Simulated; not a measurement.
# TiAl: phonon dispersion

TiAl, hexagonal, space group P6̄m2 (No. 187); a = 2.846 Å and c = 4.621 Å. The plot shows phonons computed with PBEsol by linear response on a 6 × 6 × 4 mesh of wavevectors (a plane-wave cutoff of 420 eV and 18 × 18 × 8 k-points), at the computed lattice constants. The density of states is smoothed a little.

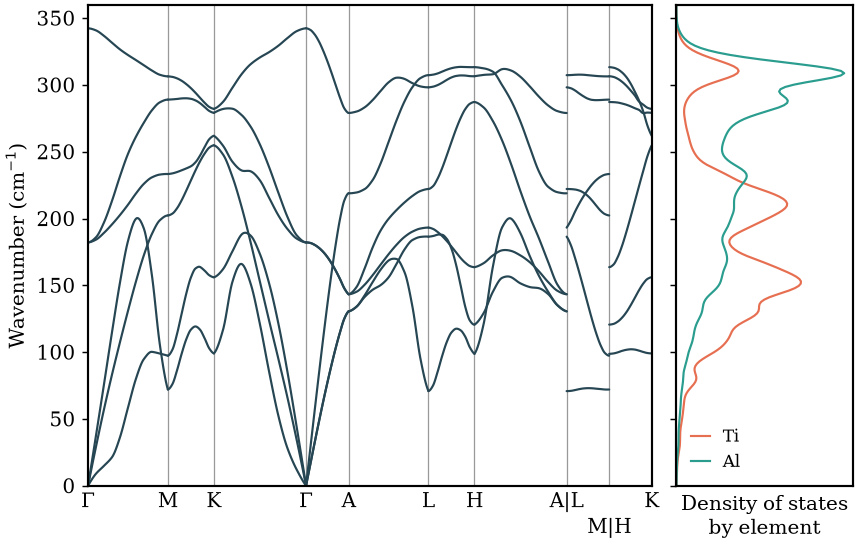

The highest frequency on these lines is 342 cm⁻¹, at Γ. In the lowest 30 % of the frequency range Ti has 70 % of the density of states, in the highest quarter Al has 79 %. Half of the modes lie below 209 cm⁻¹, and the density of states is highest near 309 cm⁻¹. Along Γ–A, for example, the two lowest branches coincide: they are the transverse acoustic pair, which reaches 130 cm⁻¹ at A. The zero-point energy comes to 39.3 meV per atom.

The run says nothing on whether this crystal structure is the stable one.

Cost of the run (DFPT phonons, PBEsol, TiAl, 2 atoms, k-mesh 18×18×8, cutoff 420 eV, q-mesh 6×6×4): 11 min of wall time on 4 threads of Arm Neoverse V2, shared host.
